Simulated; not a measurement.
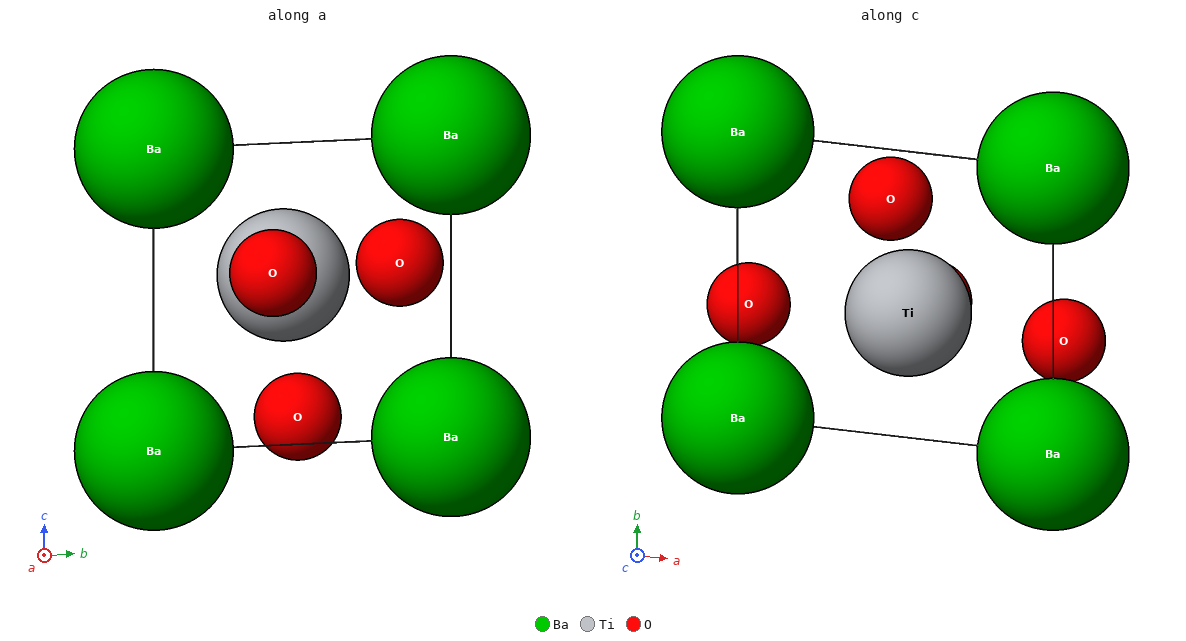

Spheres-only representation of a periodic structure, projected along the a axis and along the c axis. The unit cell is drawn as a box.

BaTiO3, a = 4.13 Å, b = 3.72 Å, c = 3.76 Å, α = 86.91°, β = 93.95°, γ = 96.78°.

Calculation details: DFT r2SCAN+U, scalar-relativistic, plane waves, PAW; a 500 eV plane-wave basis, 6×6×6 k-mesh, Gaussian smearing of 0.05 eV, U_eff = 4.00 eV on Ti d, no spin polarisation.

> What is the electronic character?

An insulator at this level, with a gap of 3.07 eV on the k-mesh (the true edges may lie between mesh points, so the gap can be somewhat smaller).

> Would the cell expand or shrink if it could?

The computed pressure is 57.7 GPa (compressed: it would expand). The stress isn't hydrostatic: its largest component is 86.2 GPa.

Starting structure: a structure as deposited in the Crystallography Open Database. The cell was then strained or its atoms displaced on purpose. A calculation with the program used it as input.

At this level of theory the run's own cell isn't at rest (compressed, at 58 GPa and forces up to 13.5 eV/Å), so its distances can differ from those at equilibrium, the more so the softer the solid.

Run time: the r2SCAN+U single point behind this (5 atoms in its input) took 11 s (wall time) on 2 threads of AMD EPYC 9R45 (Zen 5), with a peak memory of 0.73 GiB. The command was `dft run input.yaml --threads 2 --pin off --max-ram 5120MiB --backend cpu --events-out ev --progress --plain --runs-dir out`. The host was shared, and the program was a development build.
